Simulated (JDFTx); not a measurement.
**BN: wannier calculation**

- system: BN (P6₃/mmc, 4 atoms in the cell)
- method: Kohn-Sham DFT of a periodic cell, PBE, PseudoDojo-SR-PBE-0.5-standard, no spin polarisation (JDFTx 1.7.0 (patched build))

The structure derives from an entry of the Crystallography Open Database.

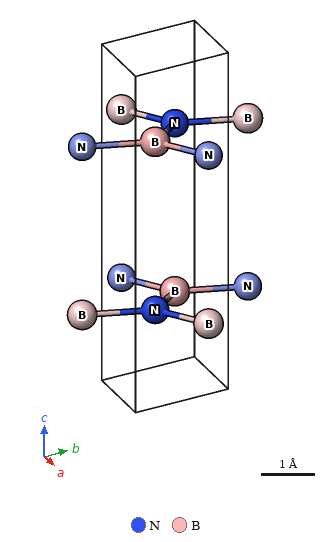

**Figure 1.** The input geometry (ball-and-stick view of the cell of the calculation, seen slightly off an axis; neighbours outside the cell are drawn fainter).

### Input
```
lattice \
    2.4982400000    -1.2491200000     0.0000000000 \
    0.0000000000     2.1635393048     0.0000000000 \
    0.0000000000     0.0000000000     6.6357000000
latt-scale 1.889726124626 1.889726124626 1.889726124626
coords-type Lattice
ion N      0.6666666667     0.3333333333     0.2500000000 1
ion N      0.3333333333     0.6666666667     0.7500000000 1
ion B      0.6666666667     0.3333333333     0.7500000000 1
ion B      0.3333333333     0.6666666667     0.2500000000 1

ion-species pseudo/N.upf
ion-species pseudo/B.upf
elec-cutoff 42 336
elec-ex-corr gga-PBE
kpoint-folding 5 5 2
elec-smearing Fermi 0.0018374661
elec-n-bands 14
forces-output-coords Cartesian

wannier-initial-state run.$VAR
wannier-dump-name wannier.$VAR
wannier localizationMeasure RealSpace bStart 0 saveWfnsRealSpace no
wannier-minimize nIterations 1000 energyDiffThreshold 1e-6
wannier-center Gaussian 0.8787 0.4641 0.3037 1.2
wannier-center Gaussian 0.4855 0.7914 0.7758 1.2
wannier-center Gaussian 0.7814 0.2824 0.2111 1.2
wannier-center Gaussian 0.3777 0.5236 0.6970 1.2
wannier-center Gaussian 0.6980 0.4937 0.1947 1.2
wannier-center Gaussian 0.3414 0.8085 0.7007 1.2
wannier-center Gaussian 0.4901 0.2358 0.2846 1.2
wannier-center Gaussian 0.2292 0.5412 0.7879 1.2
```

Machine: 1 thread of Arm Neoverse V1, 24 GiB of memory available, shared host.

Launch command:
```bash
wannier -c 1 -i wannier.in -o wannier.out
```

### Log
```
*************** JDFTx 1.7.0 (patched build) ***************

Input parsed successfully to the following command list (including defaults):
[... the input with its defaults ...]

---------- Setting up symmetries ----------

Found 24 point-group symmetries of the bravais lattice
Found 24 space-group symmetries with basis
Applied RMS atom displacement 2.72566e-10 bohrs to make symmetries exact.

---------- Initializing the Grid ----------
R =
[      4.72099     -2.36049            0  ]
[            0       4.0885            0  ]
[            0            0      12.5397  ]
unit cell volume = 242.037
G =
[     1.3309   0.768398         -0  ]
[          0     1.5368          0  ]
[          0         -0   0.501065  ]
Minimum fftbox size, Smin = [  40  40  104  ]
Chosen fftbox size, S = [  40  40  108  ]

---------- Initializing tighter grid for wavefunction operations ----------
R =
[      4.72099     -2.36049            0  ]
[            0       4.0885            0  ]
[            0            0      12.5397  ]
unit cell volume = 242.037
G =
[     1.3309   0.768398         -0  ]
[          0     1.5368          0  ]
[          0         -0   0.501065  ]
Minimum fftbox size, Smin = [  28  28  76  ]
Chosen fftbox size, S = [  28  28  80  ]

---------- Exchange Correlation functional ----------
Initalized PBE GGA exchange.
Initalized PBE GGA correlation.

---------- Setting up pseudopotentials ----------
Width of ionic core gaussian charges (only for fluid interactions / plotting) set to 0

Reading pseudopotential file 'pseudo/N.upf':
  'N' pseudopotential, 'PBE' functional
  Generated using ONCVPSP code by D. R. Hamann
  5 valence electrons, 2 orbitals, 4 projectors, 1001 radial grid points, with lMax = 1
    2S    l: 0   occupation:  2.0   eigenvalue: -0.682907
    2P    l: 1   occupation:  3.0   eigenvalue: -0.260548
  Core radius for overlap checks: 1.31 bohrs.

Reading pseudopotential file 'pseudo/B.upf':
  'B' pseudopotential, 'PBE' functional
  Generated using ONCVPSP code by D. R. Hamann
  3 valence electrons, 2 orbitals, 4 projectors, 1001 radial grid points, with lMax = 1
    2S    l: 0   occupation:  2.0   eigenvalue: -0.347027
    2P    l: 1   occupation:  1.0   eigenvalue: -0.132548
  Core radius for overlap checks: 1.18 bohrs.

Initialized 2 species with 4 total atoms.

Folded 1 k-points by 5x5x2 to 50 k-points.

---------- Setting up k-points, bands, fillings ----------
Reduced to 10 k-points under symmetry.
Computing the number of bands and number of electrons
Reading initial fillings from 'run.fillings'.
nElectrons:  16.000000   nBands: 14   nStates: 10

----- Setting up reduced wavefunction bases (one per k-point) -----
average nbasis = 3144.740 , ideal nbasis = 3146.663

---------- Setting up ewald sum ----------
Optimum gaussian width for ewald sums = 1.973305 bohr.
Real space sum over 1183 unit cells with max indices [  6  6  3  ]
Reciprocal space sum over 2783 terms with max indices [  5  5  11  ]

---------- Allocating electronic variables ----------
Reading eigenvalues from 'run.eigenvals'.
Initializing wave functions:  reading from 'run.wfns'

----- Initializing Supercell corresponding to k-point mesh -----
Lattice vector linear combinations in supercell:
[   5   0   0  ]
[   0   5   0  ]
[   0   0   2  ]
Supercell lattice vectors:
[  23.6049  -11.8025  0  ]
[  0  20.4425  0  ]
[  0  0  25.0793  ]

---------- Initializing Wannier Function solver ----------

---------- Initializing supercell grid for Wannier functions ----------
R =
[      23.6049     -11.8025            0  ]
[            0      20.4425            0  ]
[            0            0      25.0793  ]
unit cell volume = 12101.9
G =
[   0.266181    0.15368         -0  ]
[          0   0.307359          0  ]
[          0         -0   0.250533  ]
Minimum fftbox size, Smin = [  72  72  76  ]
Chosen fftbox size, S = [  72  72  80  ]
Constructing Wigner-Seitz cell: 8 faces (6 quadrilaterals, 2 hexagons)
nbasis = 4427 for k = [   0.000   0.000   0.000  ]
nbasis = 157237 for k = [   0.000   0.000   0.000  ]

WannierMinimize: Iter:   0  Omega:  2.540987415399294e+01  |grad|_K:  1.461e+00
WannierMinimize: Iter:   1  Omega:  2.488667539319751e+01  |grad|_K:  1.120e+00  alpha:  4.898e-01  linmin: -5.571e-05
WannierMinimize: Iter:   2  Omega:  2.468243102588012e+01  |grad|_K:  8.992e-01  alpha:  1.000e+00  linmin: -5.516e-02
WannierMinimize: Iter:   3  Omega:  2.458616208685867e+01  |grad|_K:  5.736e-01  alpha:  1.000e+00  linmin: -1.207e-01
WannierMinimize: Iter:   4  Omega:  2.454034114139151e+01  |grad|_K:  3.505e-01  alpha:  1.000e+00  linmin: -3.819e-01
WannierMinimize: Iter:   5  Omega:  2.450849698851268e+01  |grad|_K:  3.284e-01  alpha:  1.000e+00  linmin: -1.857e-01
WannierMinimize: Iter:   6  Omega:  2.448049316864071e+01  |grad|_K:  4.233e-01  alpha:  1.000e+00  linmin: -8.973e-02
WannierMinimize: Iter:   7  Omega:  2.444609719540161e+01  |grad|_K:  3.867e-01  alpha:  1.000e+00  linmin: -2.642e-01
WannierMinimize: Iter:   8  Omega:  2.437634593664486e+01  |grad|_K:  5.233e-01  alpha:  1.000e+00  linmin: -8.195e-02
WannierMinimize: Iter:   9  Omega:  2.430184726682458e+01  |grad|_K:  8.223e-01  alpha:  1.000e+00  linmin: -1.389e-02
[... 205 further cycles ...]
WannierMinimize: Iter: 215  Omega:  2.268300396298063e+01  |grad|_K:  5.590e-03  alpha:  1.000e+00  linmin: -6.627e-02
WannierMinimize: Iter: 216  Omega:  2.268300073318664e+01  |grad|_K:  5.683e-03  alpha:  4.231e-01  linmin: -6.722e-09
WannierMinimize: Iter: 217  Omega:  2.268299728655169e+01  |grad|_K:  2.865e-03  alpha:  1.000e+00  linmin: -1.090e-01
WannierMinimize: Iter: 218  Omega:  2.268299499362297e+01  |grad|_K:  2.800e-03  alpha:  1.000e+00  linmin: -1.117e-01
WannierMinimize: Iter: 219  Omega:  2.268299287275693e+01  |grad|_K:  3.808e-03  alpha:  1.000e+00  linmin: -6.912e-02
WannierMinimize: Iter: 220  Omega:  2.268299053558068e+01  |grad|_K:  3.989e-03  alpha:  1.000e+00  linmin: -1.502e-02
WannierMinimize: Iter: 221  Omega:  2.268298869002710e+01  |grad|_K:  2.203e-03  alpha:  1.000e+00  linmin: -2.242e-01
WannierMinimize: Iter: 222  Omega:  2.268298752633057e+01  |grad|_K:  2.149e-03  alpha:  1.000e+00  linmin: -9.020e-02
WannierMinimize: Iter: 223  Omega:  2.268298684712536e+01  |grad|_K:  2.347e-03  alpha:  1.000e+00  linmin: -1.178e-01
WannierMinimize: Iter: 224  Omega:  2.268298593016257e+01  |grad|_K:  2.021e-03  alpha:  1.000e+00  linmin: -1.583e-01
WannierMinimize: Converged (|Delta Omega|<1.000000e-06 for 2 iters).

Optimum spread:
	Omega:  2.268298593016257e+01
	OmegaI: 1.884219551439106e+01

Centers in lattice coords:
	[ 0.904572 0.452309 0.261756 ] spread: 2.2254 bohr^2
	[ 0.45232 0.904579 0.761748 ] spread: 2.22517 bohr^2
	[ 0.66725 0.33315 0.215035 ] spread: 4.67117 bohr^2
	[ 0.452397 0.547573 0.761562 ] spread: 2.22223 bohr^2
	[ 0.547629 0.452465 0.261531 ] spread: 2.22188 bohr^2
	[ 0.333096 0.66716 0.714891 ] spread: 4.66751 bohr^2
	[ 0.54755 0.0952708 0.261669 ] spread: 2.22316 bohr^2
	[ 0.095523 0.547713 0.761785 ] spread: 2.22647 bohr^2
Dumping 'wannier.mlwfH' ... done. Relative discarded imaginary part: 5.637904e-08
Done!
```

### Results in brief

- outcome: converged
- space group (tolerance 0.01 Å): P6₃/mmc (194)
- wall time: 72 s
- peak memory: 0.13 GiB

Points of doubt noted for this run: coarse mesh; may be a local minimum. The k-point mesh is coarse for a cell of this size, so the results may not be converged.
